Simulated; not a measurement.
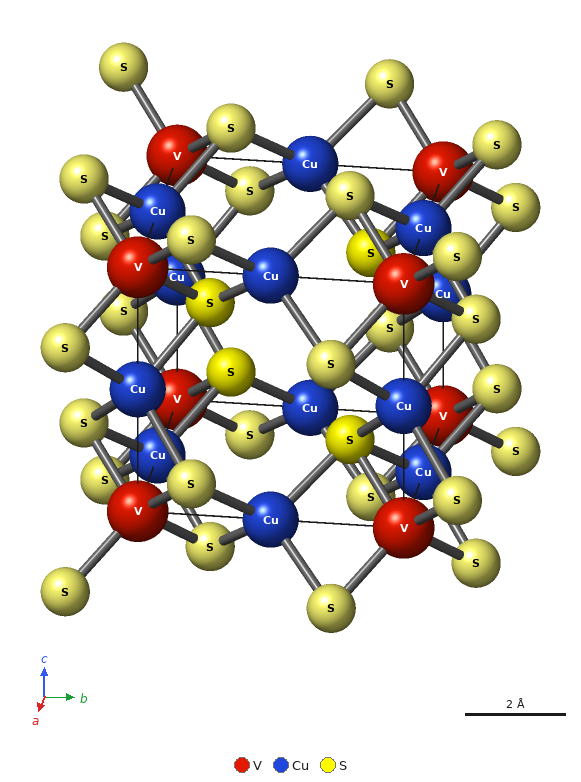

*The input geometry (ball-and-stick view of the cell of the calculation, seen at an oblique angle; neighbours outside the cell are drawn fainter). An atom can appear more than once, as a periodic image.*

# Single-point calculation, with input and output: VCu₃S₄

System: VCu₃S₄ (P-43m, 8 atoms in the cell).
Method: DFT PBE, scalar-relativistic, plane waves, PAW, spin-polarised.

The structure derives from an entry of the Crystallography Open Database.

Input
```yaml
crystal:
  lattice:
    - [5.3912, 0.0, 0.0]
    - [0.0, 5.3912, 0.0]
    - [0.0, 0.0, 5.3912]
  atoms:
    - { symbol: V, position: [0.0, 0.0, 0.0], spin: 2.0 }
    - { symbol: Cu, position: [0.5, 0.0, 0.0], spin: 1.0 }
    - { symbol: Cu, position: [0.0, 0.5, 0.0], spin: 1.0 }
    - { symbol: Cu, position: [0.0, 0.0, 0.5], spin: 1.0 }
    - { symbol: S, position: [0.2372, 0.2372, 0.2372] }
    - { symbol: S, position: [0.2372, 0.7628, 0.7628] }
    - { symbol: S, position: [0.7628, 0.7628, 0.2372] }
    - { symbol: S, position: [0.7628, 0.2372, 0.7628] }
magnetization:
  spin_polarized: true
basis:
  ecutwfc: 420
  fft_grid_basis: typed
kpoints:
  mp_grid: { grid: [6, 6, 6] }
hamiltonian:
  xc: pbe
  pseudopotentials: { kind: paw }
scf:
  occupations: { method: gaussian, width: 0.05 }
output:
  forces: true
  stress: true
  eigenvalues: true
  bader: true
  write_density: true
  volumetric_format: npy
  populations: true
  elf: true
```

Machine: 2 threads of Arm Neoverse N1, 98 GiB of memory available, shared host.

Launched with:
```bash
dft run input.yaml --threads 2 --pin off --max-ram 4096MiB --backend cpu --events-out ev --progress --plain --runs-dir out
```

Log
```
Engine: dft, aarch64-unknown-linux-gnu
Pseudopotentials: kind: paw
Pseudopotential: V, paw, valence charge 13, recommended cutoff 420 eV (normal), V.paw
Pseudopotential: Cu, paw, valence charge 19, recommended cutoff 420 eV (normal), Cu.paw
Pseudopotential: S, paw, valence charge 6, recommended cutoff 420 eV (normal), S.paw
Functional definition: PBE
  parameter kappa = 0.804
  parameter beta = 0.06672455060314922
  exchange = pbe_x(kappa = kappa, mu = beta*pi^2/3)
  correlation = pbe_c(beta = beta)
Crystal: 8 atoms, lattice volume = 156.695 Å³
Basis set: ecut = 420 eV, 3071 PW (Γ), exchange–correlation on 80×80×80 points (8 copies of the dense FFT grid, shifted against one another)
Bands: 60, of which v1, the nominal top of the filled ones, is band 47 counted from 1 (46 counted from 0)
Symmetry: 24 space group operations
Space group: P-43m (ITA 215), of the structure as read, at distance tolerance 5.4e-5 Å
Magnetic group: BNS 215.70 (UNI 1572), of the structure as read, at distance tolerance 5.4e-5 Å
k-points: 20 of 216 (time reversal used)
Non-local potential: V, projectors of the file, l = 0: 3, l = 1: 2, l = 2: 3, l = 3: 1
Non-local potential: Cu, projectors of the file, l = 0: 3, l = 1: 2, l = 2: 3, l = 3: 1
Non-local potential: S, projectors of the file, l = 0: 2, l = 1: 2, l = 2: 2
PAW form: soft (Blöchl's): semilocal exchange-correlation on the pseudo side does not see the compensation charge
PAW one-centre angular grid: V, 590 points (default); XC on 64 Gauss nodes
PAW one-centre angular grid: Cu, 590 points (default); XC on 64 Gauss nodes
PAW one-centre angular grid: S, 110 points (default); XC on 64 Gauss nodes
Initial density: superposition of atomic densities (chi_scale 0.1, normalization cell, long waves kept (reshape's long-wave potential 0.02 eV rms))
Starting moments: Σ|m| = 5 μB on 4 of 8 sites
Initial wavefunctions: pseudopotential atomic-orbital guess
Functional: x = pbe(κ = 0.804, μ = 0.2195149727645171), c = pbe(β = 0.06672455060314922)
SCF iter   1: F=—  HF=-26409.384375 eV  |F-HF|=—  |Δ(HF+E_count)|=         —  Δρ=1.52e-1 (↑1.52e-1 ↓1.46e-1)  dr2=1.09e2  dr2_m=2.62e0  M=0.017 μB ∫|m|=1.147 μB  β_m=0.30  ethr=3.10e-3  ⟨swp⟩=6.2  Hψ=9138  notcnv=0  defer=29
Mixer restart at iter 1: flushing history
preconditioner: auto → Kerker (q_TF=auto, 2.506 Å⁻¹)  [metal: Δε(μ)=0.012 eV  Ē_g=8.022 eV  σ=0.050 eV  W_gap=0.13  n_scr=32 (ndim 8)  ℏωp=23.4 eV  f_vac=0.113  D(μ)=0.47/eV (n_scr^D=0)]
spin=Collinear: Kerker preconditioning applied to the charge; magnetization (m = ρ↑ − ρ↓) channel mixes plain (no charge-response kernel on spin).
SCF iter   2: F=—  HF=-26405.906310 eV  |F-HF|=—  |Δ(HF+E_count)|=    3.48e0  Δρ=6.22e-2 (↑6.22e-2 ↓5.86e-2)  dr2=9.35e0  dr2_m=1.38e0  M=0.000 μB ∫|m|=0.659 μB  β_m=0.27  ethr=3.10e-3  ⟨swp⟩=4.0  Hψ=6164  notcnv=0  defer=318
preconditioner: auto → Resta (q_TF=auto, 2.506 Å⁻¹)  ε∞=7.5  [insulator: Δε(μ)=0.943 eV  Ē_g=9.145 eV  σ=0.050 eV  W_gap=1.00  n_scr=32 (ndim 8)  ℏωp=23.4 eV  f_vac=0.123  D(μ)=0.00/eV (n_scr^D=0)  ε∞_Penn≈7.5]
spin=Collinear: Resta preconditioning applied to the charge; magnetization (m = ρ↑ − ρ↓) channel mixes plain (no charge-response kernel on spin).
SCF iter   3: F=—  HF=-26402.011924 eV  |F-HF|=—  |Δ(HF+E_count)|=    3.89e0  Δρ=2.99e-2 (↑2.71e-2 ↓2.99e-2)  dr2=2.98e0  dr2_m=8.47e-1  M=0.000 μB ∫|m|=0.683 μB  β_m=0.44  ethr=3.10e-3  ⟨swp⟩=2.3  Hψ=4865  notcnv=0  defer=316
SCF iter   4: F=—  HF=-26401.171234 eV  |F-HF|=—  |Δ(HF+E_count)|=   8.41e-1  Δρ=1.29e-2 (↑8.34e-3 ↓1.29e-2)  dr2=7.37e-1  dr2_m=8.75e-2  M=0.000 μB ∫|m|=0.366 μB  β_m=0.58  ethr=3.10e-3  ⟨swp⟩=2.0  Hψ=3825  notcnv=0  defer=316
SCF iter   5: F=—  HF=-26401.067059 eV  |F-HF|=—  |Δ(HF+E_count)|=   1.04e-1  Δρ=9.63e-3 (↑9.63e-3 ↓6.35e-3)  dr2=3.11e-1  dr2_m=5.19e-3  M=0.000 μB ∫|m|=0.099 μB  β_m=0.60  ethr=7.84e-4  ⟨swp⟩=2.6  Hψ=3776  notcnv=0  defer=316
SCF iter   6: F=—  HF=-26401.113989 eV  |F-HF|=—  |Δ(HF+E_count)|=   4.69e-2  Δρ=7.31e-3 (↑7.31e-3 ↓5.46e-3)  dr2=2.15e-1  dr2_m=1.48e-3  M=0.000 μB ∫|m|=0.057 μB  β_m=0.80  ethr=3.31e-4  ⟨swp⟩=2.2  Hψ=2986  notcnv=0  defer=308
SCF iter   7: F=—  HF=-26401.110467 eV  |F-HF|=—  |Δ(HF+E_count)|=   3.52e-3  Δρ=3.04e-3 (↑3.04e-3 ↓2.30e-3)  dr2=4.40e-2  dr2_m=2.23e-4  M=0.000 μB ∫|m|=0.022 μB  β_m=0.85  ethr=2.29e-4  ⟨swp⟩=2.0  Hψ=2612  notcnv=0  defer=308
SCF iter   8: F=—  HF=-26401.106137 eV  |F-HF|=—  |Δ(HF+E_count)|=   4.33e-3  Δρ=3.44e-4 (↑3.44e-4 ↓3.31e-4)  dr2=1.18e-3  dr2_m=8.87e-6  M=0.000 μB ∫|m|=0.004 μB  β_m=0.93  ethr=4.68e-5  ⟨swp⟩=2.5  Hψ=3370  notcnv=0  defer=308
SCF iter   9: F=—  HF=-26401.106222 eV  |F-HF|=—  |Δ(HF+E_count)|=   8.51e-5  Δρ=1.52e-4 (↑1.38e-4 ↓1.52e-4)  dr2=1.34e-4  dr2_m=3.53e-7  M=0.000 μB ∫|m|=0.001 μB  β_m=0.96  ethr=1.26e-6  ⟨swp⟩=2.0  Hψ=3798  notcnv=0  defer=308
SCF iter  10: F=—  HF=-26401.106258 eV  |F-HF|=—  |Δ(HF+E_count)|=   3.59e-5  Δρ=6.42e-5 (↑6.42e-5 ↓5.52e-5)  dr2=3.03e-5  dr2_m=7.51e-8  M=0.000 μB ∫|m|=0.000 μB  β_m=0.98  ethr=1.42e-7  ⟨swp⟩=2.1  Hψ=3279  notcnv=0  defer=308
SCF iter  11: F=—  HF=-26401.106263 eV  |F-HF|=—  |Δ(HF+E_count)|=   4.57e-6  Δρ=3.12e-5 (↑2.09e-5 ↓3.12e-5)  dr2=3.81e-6  dr2_m=5.01e-8  M=0.000 μB ∫|m|=0.000 μB  β_m=0.99  ethr=3.23e-8  ⟨swp⟩=2.0  Hψ=3738  notcnv=0  defer=308
SCF iter  12: F=—  HF=-26401.106263 eV  |F-HF|=—  |Δ(HF+E_count)|=   2.85e-7  Δρ=1.12e-5 (↑1.12e-5 ↓6.71e-6)  dr2=4.43e-7  dr2_m=9.28e-9  M=0.000 μB ∫|m|=0.000 μB  β_m=0.96  ethr=4.05e-9  ⟨swp⟩=2.0  Hψ=3427  notcnv=0  defer=308
SCF iter  13: F=—  HF=-26401.106263 eV  |F-HF|=—  |Δ(HF+E_count)|=   6.36e-9  Δρ=1.71e-6 (↑1.71e-6 ↓1.19e-6)  dr2=1.96e-8  dr2_m=6.65e-10  M=0.000 μB ∫|m|=0.000 μB  β_m=0.93  ethr=4.72e-10  ⟨swp⟩=2.0  Hψ=3389  notcnv=0  defer=308
SCF iter  14: F=-26401.106263 eV  HF=-26401.106263 eV  |F-HF|=7.39e-10  |Δ(HF+E_count)|=   7.56e-9  Δρ=7.36e-7 (↑6.61e-7 ↓7.36e-7)  dr2=5.21e-9  dr2_m=1.21e-11  M=0.000 μB ∫|m|=0.000 μB  ethr=2.08e-11  ⟨swp⟩=9.7  Hψ=10571  notcnv=0
SCF 1 converged in 14 iterations: F = -26401.106263 eV  dr2 = 5.21e-9
  greatest PAW one-centre occupation: 1.000 electrons in one spin orbital (limit 2), on the Cu atom at site 3 (counted from 0), in its partial waves of l = 0
```

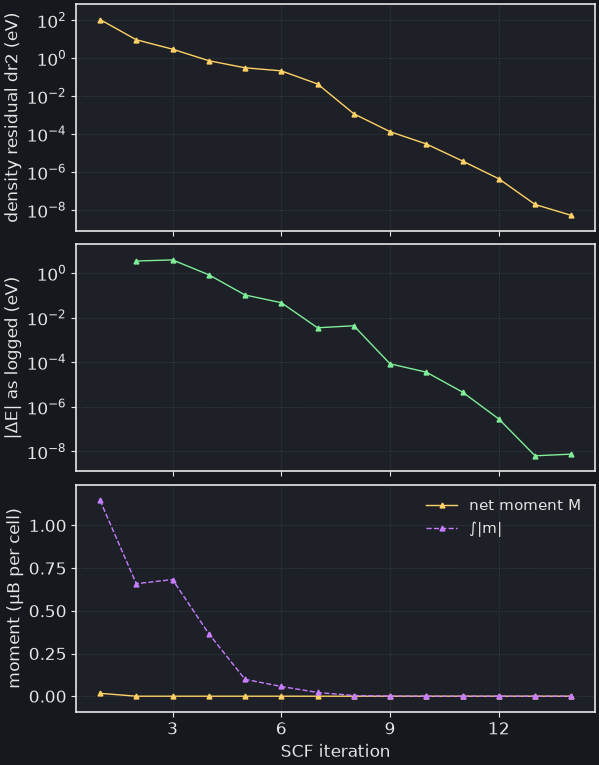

*Convergence of the self-consistent field: density residual dr2, size of the energy change and magnetic moment against the SCF iteration.*

The residual falls at every step. The net moment stays at 0.0 μB per cell, and ∫|m| falls to zero.

```
WARN: the starting moments were not kept: the SCF closed with an absolute magnetisation of 8.1e-6 μB, where they sum to 5 μB in size (4 sites). That is at most 0.1 of that sum. Measured as dr2_m measures the in/out step, that magnetisation stands 1.2e-11 eV from none, at or under the dr2_threshold of 1.0e-7 eV: it is no larger than a step whose dr2_m would equal this threshold. The system may hold no moment; this SCF shows only that its start led to no more than that. To try another start: raise the starting moments (crystal.atoms[].spin, magnetization.per_species, magnetization.initial_magnetization, or on a non-collinear deck that types none of these the spinor_matrix: blocks that start its atoms; where the total moment is fixed, keep their sum and leave initial_magnetization as it is; typed ones take the place of any that the run laid by itself, positive ones on a crystal's lanthanoids without a Hubbard term where scf.initial_density.shell_occupations: [] is typed) or, if the notice of its spin-set hold's release reads "site moments contracting" or "site moments show no strong build", lengthen the hold (scf.mixing.spin_hold: { on: { confirm: 4 } }). Each may lead to a state that holds a moment. A second SCF, from the converged charge density, with the starting moments and any scf.initial_density.shell_occupations laid on it anew, would have followed, and was not run: the deck does not ask for one (magnetization.retry_lost_moments is false, the default). To let it run, set magnetization.retry_lost_moments: true and run the deck again, where that key's refused combinations let it; where memory then withholds it, that run's warning says so.
SCF converged after 14 iterations
Magnetization: 0.0000 μB (47.0000 up, 47.0000 down)
Absolute magnetization: 0.0000 μB (∫|ρ↑−ρ↓|, with the PAW one-centre terms)
Spin contamination: 0.0000 ħ² per cell (⟨S²⟩ above its minimum at these occupations)
Per-site moments (μB) at R_I (Å): [(-2.938636051045376e-6, 0.9136602027403689), (5.17146259974371e-7, 0.9476700995683529), (5.171462603945634e-7, 0.9476700995683529), (5.171462603513569e-7, 0.9476700995683529), (4.346556066158045e-7, 0.9136602027403689), (4.346556067290887e-7, 0.9136602027403689), (4.3465560661580433e-7, 0.9136602027403689), (4.346556067290885e-7, 0.9136602027403689)]
Free energy (F): -26401.106263 eV
Harris-Foulkes:  -26401.106263 eV  (|F-HF|=7.39e-10)
Internal energy: -26401.106263 eV  (E = F + TS)
E sigma→0 (E₀):  -26401.106263 eV
Fermi energy:    7.783678 eV
--- Per-component energies (eV) ---
  E_band       = -1867.231500
  E_kinetic    = 1663.535248
  E_local      = -21280.052597  (includes V_loc(G=0)·N_el)
  E_nonlocal   = 1244.707828
  E_hartree    = 9473.613327
  E_xc         = -786.428681
  E_vxc        = -860.273145  (∫ρ·V_xc dr)
  E_paw        = -8507.798721  (= ΣΔE_a)
  E_vpaw       = -1582.382631  (= ΣTr[D̂ρ^β])
  E_aug_tail   = 0.001061  (compensation charges beyond the density's cutoff)
  E_ewald      = -8208.683728
  E_smearing   = -0.000000  (= −TS)
  E_closure    = -0.000000  (closes the sum)
  Σ components = -26401.106263   (vs F -26401.106263, Δ=0.00e0)
--- Forces (eV/Å), atoms counted from 1 ---
  atom   1  V     -0.00000000     0.00000000     0.00000000
  atom   2  Cu     0.00000000    -0.00000000    -0.00000000
  atom   3  Cu     0.00000000    -0.00000000     0.00000000
  atom   4  Cu     0.00000000     0.00000000     0.00000000
  atom   5  S      0.02296790     0.02296790     0.02296790
  atom   6  S      0.02296790    -0.02296790    -0.02296790
  atom   7  S     -0.02296790    -0.02296790     0.02296790
  atom   8  S     -0.02296790     0.02296790    -0.02296790
  max |Σ_I F_I| component: 6.25e-17 eV/Å
--- Stress (GPa, compression-positive) ---
        1.139553      -0.000000      -0.000000
        0.000000       1.139553      -0.000000
       -0.000000      -0.000000       1.139553
  P = ⅓ Tr σ = 1.1396 GPa (11.396 kbar)
--- Band table (eV; the first three rows and the last of 40) ---
  k-point 0 ↑: bands = ["-105.0244", "-105.0244", "-105.0244", "-62.4660", "-62.4660", "-62.4660", "-62.3767", "-62.3767", "-62.3767", "-62.3767", "-62.3767", "-62.3767", "-57.3182", "-31.2088", "-31.2088", "-31.2088", "-6.6263", "-5.4101", "-5.4101", "-5.4101", "1.3266", "1.3266", "2.1030", "2.8996", "2.8996", "2.8996", "3.5245", "3.5245", "3.5245", "4.2122", "4.2122", "4.2122", "4.3105", "4.3105", "4.8749", "4.8749", "4.8749", "5.0063", "5.0063", "5.0413", "5.7329", "5.7329", "5.7329", "5.8370", "6.6521", "6.6521", "6.6521", "8.4149", "8.4149", "9.0772", "9.0772", "9.0772", "9.9280", "12.2959", "12.2959", "12.2959", "12.7243", "12.7243", "13.6383", "14.5638"]
  k-point 1 ↑: bands = ["-105.0244", "-105.0244", "-105.0244", "-62.4660", "-62.4660", "-62.4660", "-62.3767", "-62.3767", "-62.3767", "-62.3767", "-62.3767", "-62.3767", "-57.3181", "-31.2091", "-31.2088", "-31.2088", "-6.5663", "-5.4894", "-5.4089", "-5.4089", "1.3896", "1.4305", "2.1799", "2.7968", "2.9247", "2.9247", "3.4010", "3.5015", "3.5015", "3.9057", "4.1900", "4.1900", "4.3410", "4.5539", "4.8098", "4.8977", "4.8977", "4.9404", "5.0309", "5.0980", "5.6682", "5.6682", "5.7737", "5.8317", "6.4940", "6.6666", "6.6666", "8.4111", "8.4577", "8.9033", "9.0834", "9.0834", "10.4445", "12.1907", "12.5251", "12.5251", "12.8717", "12.9835", "13.9513", "14.4537"]
  k-point 2 ↑: bands = ["-105.0244", "-105.0244", "-105.0244", "-62.4660", "-62.4660", "-62.4660", "-62.3768", "-62.3767", "-62.3767", "-62.3767", "-62.3767", "-62.3767", "-57.3181", "-31.2096", "-31.2089", "-31.2089", "-6.4108", "-5.6832", "-5.4066", "-5.4066", "1.5392", "1.7053", "2.3936", "2.5293", "2.9822", "2.9822", "3.1373", "3.4495", "3.4495", "3.4853", "4.1461", "4.1461", "4.3970", "4.7441", "4.8187", "4.8204", "4.9387", "4.9387", "5.0292", "5.1786", "5.5551", "5.5551", "5.8294", "5.8432", "6.1963", "6.6893", "6.6893", "8.3436", "8.5332", "8.8301", "9.0757", "9.0757", "11.3246", "12.1577", "13.0974", "13.1797", "13.1797", "13.6797", "14.0377", "14.7792"]
  k-point 19 ↓: bands = ["-105.0244", "-105.0244", "-105.0244", "-62.4665", "-62.4659", "-62.4659", "-62.3769", "-62.3769", "-62.3769", "-62.3766", "-62.3766", "-62.3766", "-57.3178", "-31.2098", "-31.2098", "-31.2098", "-5.7712", "-5.6965", "-5.6965", "-5.6965", "1.7131", "1.7131", "1.7131", "2.4159", "3.1700", "3.1700", "3.1768", "3.1768", "3.1768", "3.6937", "3.6937", "3.6937", "4.7795", "4.7795", "4.7795", "4.9172", "4.9172", "4.9172", "5.2879", "5.2879", "5.2879", "5.3156", "5.4208", "5.4208", "7.2653", "7.2653", "7.2653", "8.8035", "8.8035", "9.4018", "9.4018", "9.4018", "11.4183", "11.4183", "11.4183", "13.5139", "14.3055", "14.3055", "14.3055", "15.4175"]
--- Löwdin populations: 8 sites ---
  site symbol       q [e]    m [muB]
     0      V     12.4746    -0.0000
     1     Cu     18.3012     0.0000
     2     Cu     18.3012     0.0000
     3     Cu     18.3012     0.0000
     4      S      6.4696     0.0000
     5      S      6.4696     0.0000
     6      S      6.4696     0.0000
     7      S      6.4696     0.0000
  spilling = 0.007909 (of n_electrons = 94.000000)
--- Bader charges: 8 sites ---
  site symbol  charge [e]  shift [e]    m [muB]
     0      V      1.3951     0.0025     0.0000
     1     Cu      0.4837     0.0002     0.0000
     2     Cu      0.4836     0.0002     0.0000
     3     Cu      0.4837     0.0002     0.0000
     4      S     -0.7115     0.0008     0.0000
     5      S     -0.7115     0.0008     0.0000
     6      S     -0.7115     0.0008     0.0000
     7      S     -0.7115     0.0008     0.0000
  estimated error of the sums over rays = 5.1e-4 e
```

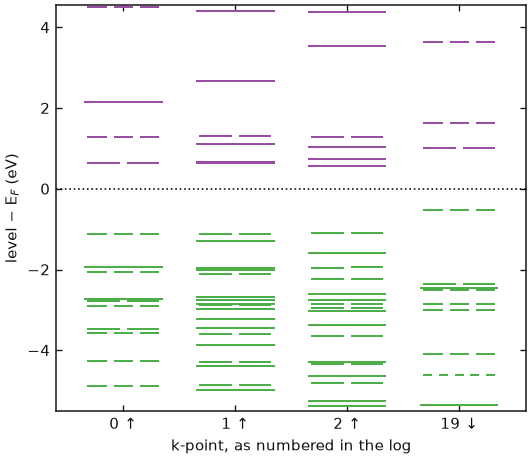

*Kohn–Sham levels near the Fermi level (dotted) at the few k-points that the log prints; levels within 0.02 eV of each other stand side by side.*

Among these points the highest filled and lowest empty levels are 1.08 eV apart; the gap on the full mesh, 1.04 eV, has an edge at a point that isn't printed.

Results in brief

| quantity | value |
| --- | --- |
| outcome | converged |
| space group (tolerance 0.01 Å) | P-43m (215) |
| electrons treated | 94 |
| free energy | −26401.1063 eV |
| Fermi energy | 7.784 eV |
| gap on the k-point mesh | 1.04 eV |
| net moment of the cell | 0.00 μB |
| integrated absolute moment | 0.00 μB |
| pressure | 1.14 GPa |
| largest force (length of the vector) | 0.040 eV/Å |
| wall time | 2.1 min (CPU time 4.2 min) |
| peak memory | 0.59 GiB |

Warnings of the run: some starting moments were not kept. Semilocal DFT without U tends to delocalise the d electrons of such compounds and to underestimate the gap.
